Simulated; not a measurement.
# C₄H₆OS: one molecule under many settings

How do the results and run time of C₄H₆OS respond when the settings are drawn wide?

Method: the settings change from run to run; program: unnamed code, Gaussian basis.

**1. The molecule**

The structure was relaxed beforehand with PBE0-D4 in a triple-zeta def2 set.

SMILES `CC1=CC(O)S1`, 12 atoms, charge 0, spin multiplicity 1.

Atoms are counted from 1 here; the program's logs count them from 0.

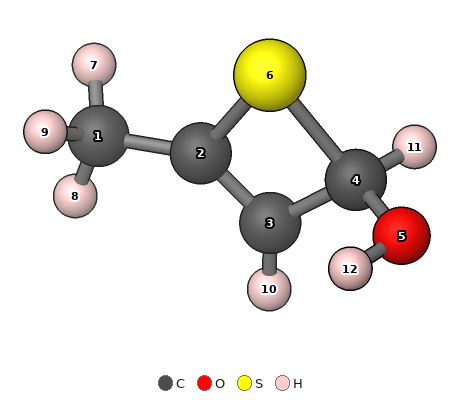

The structure; carbon dark grey, oxygen red, sulfur yellow, hydrogen pink; atoms are numbered from 1 in the order of the file.

**2. wB97X-V/STO-3G**

This run has the search for lower states set to light.

File in.yaml:

```yaml
crystal:
  periodic: [false, false, false]
  atoms:
    - {symbol: C, position_ang: [-0.949006, -0.017637, 1.796034]}
    - {symbol: C, position_ang: [-0.392389, -0.028408, 0.429512]}
    - {symbol: C, position_ang: [0.804643, -0.320343, -0.090192]}
    - {symbol: C, position_ang: [0.488210, -0.222500, -1.551179]}
    - {symbol: O, position_ang: [1.216687, 0.621730, -2.354960]}
    - {symbol: S, position_ang: [-1.268797, 0.306830, -1.075980]}
    - {symbol: H, position_ang: [-1.769124, -0.736282, 1.880686]}
    - {symbol: H, position_ang: [-0.181266, -0.274693, 2.527757]}
    - {symbol: H, position_ang: [-1.355452, 0.966762, 2.043151]}
    - {symbol: H, position_ang: [1.732863, -0.623030, 0.380422]}
    - {symbol: H, position_ang: [0.414655, -1.182263, -2.065133]}
    - {symbol: H, position_ang: [1.336077, 1.454633, -1.886218]}
basis:
  gaussian: {orbitals: STO-3G}
hamiltonian: {xc: {name: wB97X-V}}
scf: {lower_state_search: light}
output: {forces: true}
```

On the command line:

```
$ dft run in.yaml --threads 4 --pin off --events-out ev --progress --plain --max-ram 10444MiB
```

Output, cut to the lines that bear on the results:

```text
Functional definition: wB97X-V
  name "wB97X-V"
  cite "Mardirossian & Head-Gordon, Phys. Chem. Chem. Phys. 16, 9904 (2014) doi:10.1039/C3CP54374A"
  cite "Becke, J. Chem. Phys. 107, 8554 (1997) doi:10.1063/1.475007"
  cite "Vydrov & Van Voorhis, J. Chem. Phys. 133, 244103 (2010) doi:10.1063/1.3521275"
[...]
      + integral(e_c_pw_opposite_spin*poly(b97_u_opposite, cos0, cos1)) + vv10(b, c)
541 factors; integrals over basis functions are off by at most 5.0e-5 eV
202 factors; integrals over basis functions are off by at most 1.6e-6 eV
[...]
mean field -16924.54380362 eV, -621.9655129153 hartree, gradient 6.1e-5 eV, S^2 0.000000; 0 other end points of the search recorded, 0 dependent functions left out
[...]
reference -16924.54380240 eV, -621.9655128703 hartree; 27, 27 occupied and 13, 13 virtual orbitals, 541 factors
Total energy: -16924.54380240 eV, -621.9655128703 hartree
Atom 0 at    -0.949006    -0.017637     1.796034 Å, force    -0.391484     0.042369     1.171212 eV/Å
Atom 1 at    -0.392389    -0.028408     0.429512 Å, force     0.118072     0.097611    -1.180990 eV/Å
Atom 2 at     0.804643    -0.320343    -0.090192 Å, force     0.441640    -0.343762     1.476092 eV/Å
Atom 3 at     0.488210    -0.222500    -1.551179 Å, force    -1.874233    -0.062716     0.333342 eV/Å
Atom 4 at     1.216687     0.621730    -2.354960 Å, force     1.202501    -1.424664    -3.811445 eV/Å
Atom 5 at    -1.268797     0.306830    -1.075980 Å, force    -0.047892    -0.031001    -0.218398 eV/Å
Atom 6 at    -1.769124    -0.736282     1.880686 Å, force    -0.214661    -0.232383     0.072465 eV/Å
Atom 7 at    -0.181266    -0.274693     2.527757 Å, force     0.182875    -0.067632     0.261884 eV/Å
Atom 8 at    -1.355452     0.966762     2.043151 Å, force    -0.096967     0.298565     0.134745 eV/Å
Atom 9 at     1.732863    -0.623030     0.380422 Å, force     0.336338    -0.097153     0.145359 eV/Å
Atom 10 at     0.414655    -1.182263    -2.065133 Å, force     0.164864    -0.736563    -0.380479 eV/Å
Atom 11 at     1.336077     1.454633    -1.886218 Å, force     0.178948     2.557330     1.996212 eV/Å
Dipole moment:     0.030428     0.082309     0.288944 e Å
```

Run time: 2.9 s. Hardware: 4 threads of Intel Xeon Platinum 8259CL at 2.50GHz, shared host.

Largest force 4.243 eV/Å, dipole 1.45 D.

**3. B97/STO-3G**

This run has charge +1, multiplicity 2, coordinates scaled by 0.96.

File in.yaml:

```yaml
crystal:
  periodic: [false, false, false]
  atoms:
    - {symbol: C, position_ang: [-0.911046, -0.016932, 1.724192]}
    - {symbol: C, position_ang: [-0.376693, -0.027272, 0.412332]}
    - {symbol: C, position_ang: [0.772458, -0.307529, -0.086584]}
    - {symbol: C, position_ang: [0.468681, -0.213600, -1.489132]}
    - {symbol: O, position_ang: [1.168019, 0.596860, -2.260762]}
    - {symbol: S, position_ang: [-1.218045, 0.294557, -1.032941]}
    - {symbol: H, position_ang: [-1.698359, -0.706831, 1.805459]}
    - {symbol: H, position_ang: [-0.174015, -0.263705, 2.426646]}
    - {symbol: H, position_ang: [-1.301234, 0.928092, 1.961425]}
    - {symbol: H, position_ang: [1.663548, -0.598109, 0.365205]}
    - {symbol: H, position_ang: [0.398069, -1.134972, -1.982528]}
    - {symbol: H, position_ang: [1.282634, 1.396448, -1.810769]}
basis:
  gaussian: {orbitals: STO-3G}
total_charge: 1
magnetization: {spin_polarized: true, initial_magnetization: 1}
hamiltonian: {xc: {name: B97}}
```

Same command.

Output, cut to the lines that bear on the results:

```text
Functional definition: B97
  name "B97"
  cite "Becke, J. Chem. Phys. 107, 8554 (1997) doi:10.1063/1.475007"
[...]
      + integral(e_c_pw_opposite_spin*poly(b97_u_opposite, cos0, cos1, cos2))
542 factors; integrals over basis functions are off by at most 3.7e-5 eV
[...]
mean field -16916.70712812 eV, -621.6775204024 hartree, gradient 2.7e-5 eV, S^2 0.760062; 2 other end points of the search recorded, 0 dependent functions left out
reference -16916.70714355 eV, -621.6775209695 hartree; 27, 26 occupied and 13, 14 virtual orbitals, 542 factors
Total energy: -16916.70714355 eV, -621.6775209695 hartree
```

It took 2.9 s on 4 threads of Intel Xeon Platinum 8259CL at 2.50GHz, shared host.

⟨S²⟩ 0.760.

**4. wB97X/def2-TZVPD**

File in.yaml:

```yaml
crystal:
  periodic: [false, false, false]
  atoms:
    - {symbol: C, position_ang: [-0.949006, -0.017637, 1.796034]}
    - {symbol: C, position_ang: [-0.392389, -0.028408, 0.429512]}
    - {symbol: C, position_ang: [0.804643, -0.320343, -0.090192]}
    - {symbol: C, position_ang: [0.488210, -0.222500, -1.551179]}
    - {symbol: O, position_ang: [1.216687, 0.621730, -2.354960]}
    - {symbol: S, position_ang: [-1.268797, 0.306830, -1.075980]}
    - {symbol: H, position_ang: [-1.769124, -0.736282, 1.880686]}
    - {symbol: H, position_ang: [-0.181266, -0.274693, 2.527757]}
    - {symbol: H, position_ang: [-1.355452, 0.966762, 2.043151]}
    - {symbol: H, position_ang: [1.732863, -0.623030, 0.380422]}
    - {symbol: H, position_ang: [0.414655, -1.182263, -2.065133]}
    - {symbol: H, position_ang: [1.336077, 1.454633, -1.886218]}
basis:
  gaussian: {orbitals: def2-TZVPD}
hamiltonian: {xc: {name: wB97X}}
output: {forces: true}
```

Same command.

Output, cut to the lines that bear on the results:

```text
Functional definition: wB97X
  name "wB97X"
  cite "Chai & Head-Gordon, J. Chem. Phys. 128, 084106 (2008) doi:10.1063/1.2834918"
  cite "Becke, J. Chem. Phys. 107, 8554 (1997) doi:10.1063/1.475007"
[...]
  # The coefficients of nought are those of the uniform gas.
[...]
      + exact_x_lr(omega)
[...]
      + integral(e_c_pw_opposite_spin*poly(b97_u_opposite, 1, cos1, cos2, cos3, cos4))
1482 factors; their error is unknown
508 factors; integrals over basis functions are off by at most 2.0e-5 eV
[...]
mean field -17128.05594142 eV, -629.4444460337 hartree, gradient 7.5e-5 eV, S^2 0.000000; 0 other end points of the search recorded, 0 dependent functions left out
[...]
reference -17128.05588709 eV, -629.4444440375 hartree; 27, 27 occupied and 261, 261 virtual orbitals, 1482 factors
Total energy: -17128.05588709 eV, -629.4444440375 hartree
[...]
Atom 2 at     0.804643    -0.320343    -0.090192 Å, force    -0.214672     0.045646     0.192379 eV/Å
Atom 3 at     0.488210    -0.222500    -1.551179 Å, force    -0.375775    -0.179127    -0.041850 eV/Å
Atom 4 at     1.216687     0.621730    -2.354960 Å, force     0.085953     0.185902    -0.005052 eV/Å
Atom 5 at    -1.268797     0.306830    -1.075980 Å, force     0.275038    -0.051590    -0.022122 eV/Å
Atom 6 at    -1.769124    -0.736282     1.880686 Å, force     0.039962     0.020287    -0.011729 eV/Å
Atom 7 at    -0.181266    -0.274693     2.527757 Å, force    -0.022897     0.008204    -0.017778 eV/Å
Atom 8 at    -1.355452     0.966762     2.043151 Å, force     0.026390    -0.034106    -0.016733 eV/Å
Atom 9 at     1.732863    -0.623030     0.380422 Å, force    -0.022996     0.011035    -0.007079 eV/Å
Atom 10 at     0.414655    -1.182263    -2.065133 Å, force     0.028480     0.036235     0.035936 eV/Å
Atom 11 at     1.336077     1.454633    -1.886218 Å, force     0.015292    -0.005297    -0.063501 eV/Å
Dipole moment:     0.154059    -0.008741     0.483651 e Å
```

It took 15 s on 4 threads of Intel Xeon Platinum 8259CL at 2.50GHz, shared host; peak memory 1.3 GiB.

Largest force 0.418 eV/Å, dipole 2.44 D.

**5. SVWN5/6-31++G****

Options: atoms shaken by 0.08 Å, a grid of angular degree 23.

File in.yaml:

```yaml
crystal:
  periodic: [false, false, false]
  atoms:
    - {symbol: C, position_ang: [-0.896127, 0.074392, 1.899360]}
    - {symbol: C, position_ang: [-0.395682, -0.068382, 0.354281]}
    - {symbol: C, position_ang: [0.883674, -0.343981, -0.044337]}
    - {symbol: C, position_ang: [0.445880, -0.262880, -1.540692]}
    - {symbol: O, position_ang: [1.165530, 0.803834, -2.385190]}
    - {symbol: S, position_ang: [-1.385989, 0.342355, -1.166032]}
    - {symbol: H, position_ang: [-1.831262, -0.728604, 1.873889]}
    - {symbol: H, position_ang: [-0.151572, -0.238673, 2.649822]}
    - {symbol: H, position_ang: [-1.315658, 1.043376, 1.944563]}
    - {symbol: H, position_ang: [1.792145, -0.598985, 0.436814]}
    - {symbol: H, position_ang: [0.420362, -1.210380, -2.151979]}
    - {symbol: H, position_ang: [1.316663, 1.464828, -1.841410]}
basis:
  gaussian: {orbitals: "6-31++G**", final_grid: {core_spheres: 8, valence_spheres: 7, degree: 23}}
hamiltonian: {xc: {name: SVWN5}}
output: {forces: true}
```

Launched as before.

Output, cut to the lines that bear on the results:

```text
Functional definition: SVWN5
  name "SVWN5"
  cite "Dirac, Proc. Camb. Phil. Soc. 26, 376 (1930) doi:10.1017/S0305004100016108"
  cite "Slater, Phys. Rev. 81, 385 (1951) doi:10.1103/PhysRev.81.385"
  cite "Vosko, Wilk & Nusair, Can. J. Phys. 58, 1200 (1980) doi:10.1139/p80-159"
[...]
1537 factors; their error is unknown
[...]
mean field -17034.27908398 eV, -625.9982100873 hartree, gradient 3.2e-5 eV, S^2 0.000000; 0 other end points of the search recorded, 0 dependent functions left out
[...]
reference -17034.27917034 eV, -625.9982132609 hartree; 27, 27 occupied and 127, 127 virtual orbitals, 1537 factors
Total energy: -17034.27917034 eV, -625.9982132609 hartree
Atom 0 at    -0.896127     0.074392     1.899360 Å, force    -1.628380    -3.925399    -4.008694 eV/Å
Atom 1 at    -0.395682    -0.068382     0.354281 Å, force     0.297338     0.805562     3.421203 eV/Å
Atom 2 at     0.883674    -0.343981    -0.044337 Å, force    -4.278425     0.809624    -3.278816 eV/Å
Atom 3 at     0.445880    -0.262880    -1.540692 Å, force     2.129480     2.262506    -1.392894 eV/Å
Atom 4 at     1.165530     0.803834    -2.385190 Å, force    -2.750344    -8.734762    -3.292532 eV/Å
Atom 5 at    -1.385989     0.342355    -1.166032 Å, force     2.390326    -1.236792     1.681905 eV/Å
Atom 6 at    -1.831262    -0.728604     1.873889 Å, force     1.960671     1.836555     0.564365 eV/Å
Atom 7 at    -0.151572    -0.238673     2.649822 Å, force     0.016299     0.264258    -0.220092 eV/Å
Atom 8 at    -1.315658     1.043376     1.944563 Å, force    -0.524403     1.526191     0.672289 eV/Å
Atom 9 at     1.792145    -0.598985     0.436814 Å, force     1.023180    -0.345640     0.490884 eV/Å
Atom 10 at     0.420362    -1.210380    -2.151979 Å, force     0.069207     0.779710     0.336963 eV/Å
Atom 11 at     1.316663     1.464828    -1.841410 Å, force     1.295052     5.958187     5.025418 eV/Å
Dipole moment:     0.117664    -0.092219     0.546152 e Å
```

It took 1.1 s on 4 threads of Intel Xeon Platinum 8259CL at 2.50GHz, shared host.

Largest force 9.731 eV/Å, dipole 2.72 D.

**6. revPBE/cc-pVTZ**

Set apart from the defaults: density fitting with cc-pVTZ-jkfit, D4 dispersion.

File in.yaml:

```yaml
crystal:
  periodic: [false, false, false]
  atoms:
    - {symbol: C, position_ang: [-0.949006, -0.017637, 1.796034]}
    - {symbol: C, position_ang: [-0.392389, -0.028408, 0.429512]}
    - {symbol: C, position_ang: [0.804643, -0.320343, -0.090192]}
    - {symbol: C, position_ang: [0.488210, -0.222500, -1.551179]}
    - {symbol: O, position_ang: [1.216687, 0.621730, -2.354960]}
    - {symbol: S, position_ang: [-1.268797, 0.306830, -1.075980]}
    - {symbol: H, position_ang: [-1.769124, -0.736282, 1.880686]}
    - {symbol: H, position_ang: [-0.181266, -0.274693, 2.527757]}
    - {symbol: H, position_ang: [-1.355452, 0.966762, 2.043151]}
    - {symbol: H, position_ang: [1.732863, -0.623030, 0.380422]}
    - {symbol: H, position_ang: [0.414655, -1.182263, -2.065133]}
    - {symbol: H, position_ang: [1.336077, 1.454633, -1.886218]}
basis:
  gaussian: {orbitals: cc-pVTZ, fitting: {mean_field: cc-pVTZ-jkfit}}
hamiltonian: {xc: {name: revPBE}, dispersion: d4}
output: {forces: true}
```

The command is unchanged.

Output, cut to the lines that bear on the results:

```text
Functional definition: revPBE
  name "revPBE"
  cite "Zhang & Yang, Phys. Rev. Lett. 80, 890 (1998) doi:10.1103/PhysRevLett.80.890"
  cite "Perdew, Burke & Ernzerhof, Phys. Rev. Lett. 77, 3865 (1996) doi:10.1103/PhysRevLett.77.3865"
[...]
696 factors; integrals over basis functions are off by at most 6.8e-1 eV
[...]
mean field -17125.96134916 eV, -629.3674711880 hartree, gradient 2.3e-5 eV, S^2 0.000000; 0 other end points of the search recorded, 0 dependent functions left out
[...]
reference -17125.96139811 eV, -629.3674729871 hartree; 27, 27 occupied and 241, 241 virtual orbitals, 696 factors
Total energy: -17126.89572961 eV, -629.4018090364 hartree
Atom 0 at    -0.949006    -0.017637     1.796034 Å, force    -0.035538     0.005382     0.063452 eV/Å
Atom 1 at    -0.392389    -0.028408     0.429512 Å, force    -0.289059     0.065870     0.380696 eV/Å
Atom 2 at     0.804643    -0.320343    -0.090192 Å, force     0.709175    -0.181475     0.038669 eV/Å
Atom 3 at     0.488210    -0.222500    -1.551179 Å, force     0.184550    -0.298170     0.070182 eV/Å
Atom 4 at     1.216687     0.621730    -2.354960 Å, force     0.334135    -0.003599    -0.761068 eV/Å
Atom 5 at    -1.268797     0.306830    -1.075980 Å, force    -0.999260     0.287027    -0.323379 eV/Å
Atom 6 at    -1.769124    -0.736282     1.880686 Å, force    -0.188686    -0.148205     0.035411 eV/Å
Atom 7 at    -0.181266    -0.274693     2.527757 Å, force     0.164224    -0.055143     0.164181 eV/Å
Atom 8 at    -1.355452     0.966762     2.043151 Å, force    -0.103704     0.210006     0.071960 eV/Å
Atom 9 at     1.732863    -0.623030     0.380422 Å, force     0.205898    -0.072465     0.098951 eV/Å
Atom 10 at     0.414655    -1.182263    -2.065133 Å, force    -0.032774    -0.210823    -0.121062 eV/Å
Atom 11 at     1.336077     1.454633    -1.886218 Å, force     0.051039     0.401595     0.282007 eV/Å
Dipole moment:     0.174090     0.020178     0.411823 e Å
```

Run time: 2.6 s. Hardware: 4 threads of Intel Xeon Platinum 8259CL at 2.50GHz, shared host.

Largest force 1.089 eV/Å, dipole 2.15 D.

**7. BHLYP/ANO-RCC-VTZP**

This run has charge +1, multiplicity 2, atoms shaken by 0.15 Å, a point charge of 1.00 e beside it, D3(BJ) dispersion.

File in.yaml:

```yaml
crystal:
  periodic: [false, false, false]
  atoms:
    - {symbol: C, position_ang: [-0.687075, 0.147776, 2.056224]}
    - {symbol: C, position_ang: [-0.647441, -0.054906, 0.686399]}
    - {symbol: C, position_ang: [0.277065, -0.190575, -0.371893]}
    - {symbol: C, position_ang: [0.461796, -0.445052, -1.549987]}
    - {symbol: O, position_ang: [1.322243, 0.648051, -2.118922]}
    - {symbol: S, position_ang: [-1.440470, 0.334597, -1.063102]}
    - {symbol: H, position_ang: [-1.951490, -0.919637, 1.805873]}
    - {symbol: H, position_ang: [-0.142961, 0.130039, 2.665022]}
    - {symbol: H, position_ang: [-1.377919, 1.075515, 2.087662]}
    - {symbol: H, position_ang: [1.625152, -0.788468, 0.395155]}
    - {symbol: H, position_ang: [0.251942, -1.083785, -2.074677]}
    - {symbol: H, position_ang: [1.120021, 1.368720, -1.756029]}
basis:
  gaussian: {orbitals: ANO-RCC-VTZP, point_charges: [{charge: 1.00, position_ang: [4.657, 0.227, -0.566]}]}
total_charge: 1
magnetization: {spin_polarized: true, initial_magnetization: 1}
hamiltonian: {xc: {name: BHLYP}, dispersion: d3bj}
output: {forces: true}
```

Same command.

Output, cut to the lines that bear on the results:

```text
Functional definition: BHLYP
  name "BHLYP"
  cite "Becke, J. Chem. Phys. 98, 1372 (1993) doi:10.1063/1.464304"
  cite "Becke, Phys. Rev. A 38, 3098 (1988) doi:10.1103/PhysRevA.38.3098"
  cite "Lee, Yang & Parr, Phys. Rev. B 37, 785 (1988) doi:10.1103/PhysRevB.37.785"
[...]
2017 factors; their error is unknown
[...]
mean field -17134.25673216 eV, -629.6723208906 hartree, gradient 5.6e-5 eV, S^2 0.826885; 4 other end points of the search recorded, 0 dependent functions left out
[...]
reference -17134.25695835 eV, -629.6723292027 hartree; 27, 26 occupied and 241, 242 virtual orbitals, 2017 factors
Total energy: -17134.69936505 eV, -629.6885873492 hartree
Relativity: scalar
Atom 0 at    -0.687075     0.147776     2.056224 Å, force   -20.739601     1.939811   -17.470761 eV/Å
Atom 1 at    -0.647441    -0.054906     0.686399 Å, force     4.420556    -0.517593    -6.493516 eV/Å
Atom 2 at     0.277065    -0.190575    -0.371893 Å, force    -0.880113    -0.371454    17.117010 eV/Å
Atom 3 at     0.461796    -0.445052    -1.549987 Å, force     5.805206    14.491541    -1.287911 eV/Å
Atom 4 at     1.322243     0.648051    -2.118922 Å, force     1.106155   -12.478612    -4.795454 eV/Å
Atom 5 at    -1.440470     0.334597    -1.063102 Å, force    -1.917808     0.919354     1.215827 eV/Å
Atom 6 at    -1.951490    -0.919637     1.805873 Å, force     2.759526     2.023560     1.318208 eV/Å
Atom 7 at    -0.142961     0.130039     2.665022 Å, force    14.510137    -1.943750    15.366029 eV/Å
Atom 8 at    -1.377919     1.075515     2.087662 Å, force     0.939190    -1.651045     0.875829 eV/Å
Atom 9 at     1.625152    -0.788468     0.395155 Å, force    -0.387368     0.864976    -0.357217 eV/Å
Atom 10 at     0.251942    -1.083785    -2.074677 Å, force    -3.186342   -12.286170   -10.135732 eV/Å
Atom 11 at     1.120021     1.368720    -1.756029 Å, force    -2.660736     8.978856     4.741739 eV/Å
Dipole moment:    -0.894382    -0.190849     0.877193 e Å
```

It took 43 s on 4 threads of Intel Xeon Platinum 8259CL at 2.50GHz, shared host; peak memory 1.9 GiB.

Largest force 27.187 eV/Å, ⟨S²⟩ 0.827.

**8. BCCD(T)/cc-pVDZ**

File in.yaml:

```yaml
crystal:
  periodic: [false, false, false]
  atoms:
    - {symbol: C, position_ang: [-0.949006, -0.017637, 1.796034]}
    - {symbol: C, position_ang: [-0.392389, -0.028408, 0.429512]}
    - {symbol: C, position_ang: [0.804643, -0.320343, -0.090192]}
    - {symbol: C, position_ang: [0.488210, -0.222500, -1.551179]}
    - {symbol: O, position_ang: [1.216687, 0.621730, -2.354960]}
    - {symbol: S, position_ang: [-1.268797, 0.306830, -1.075980]}
    - {symbol: H, position_ang: [-1.769124, -0.736282, 1.880686]}
    - {symbol: H, position_ang: [-0.181266, -0.274693, 2.527757]}
    - {symbol: H, position_ang: [-1.355452, 0.966762, 2.043151]}
    - {symbol: H, position_ang: [1.732863, -0.623030, 0.380422]}
    - {symbol: H, position_ang: [0.414655, -1.182263, -2.065133]}
    - {symbol: H, position_ang: [1.336077, 1.454633, -1.886218]}
basis:
  gaussian: {orbitals: cc-pVDZ}
hamiltonian: {xc: {name: HF}}
correlation: {method: bccd_t}
```

Launched as before.

Output, cut to the lines that bear on the results:

```text
Functional definition: HF
  name "HF"
  cite "Fock, Z. Phys. 61, 126 (1930) doi:10.1007/BF01340294"
  parent pbe
[...]
1105 factors; integrals over basis functions are off by at most 1.1e-3 eV
[...]
mean field -17070.28216447 eV, -627.3212988916 hartree, gradient 2.2e-6 eV, S^2 0.000000; 0 other end points of the search recorded, 0 dependent functions left out
10 core orbitals not correlated: weight in the atoms' cores, before any rotation towards them, 1.000 or more for the frozen orbitals, at most 0.000 for the correlated occupied ones
reference -17070.28216447 eV, -627.3212988916 hartree; 17, 17 occupied and 91, 91 virtual orbitals, 1105 factors
second order -23.34506777 eV of doubles, -0.00000000 eV of singles
cycle   1  -23.91825114 eV  change   -5.7e-1 eV  update   1.1e-1
[...]
cycle  10  -24.64120513 eV  change    1.2e-5 eV  update   2.6e-5
perturbative correction -0.92517865 eV, -0.0339996884 hartree
Total energy: -17095.84854826 eV, -628.2608461661 hartree
```

Run time: 10 s. Hardware: 4 threads of Intel Xeon Platinum 8259CL at 2.50GHz, shared host; peak memory 0.89 GiB.

[end of part 1 of 2]
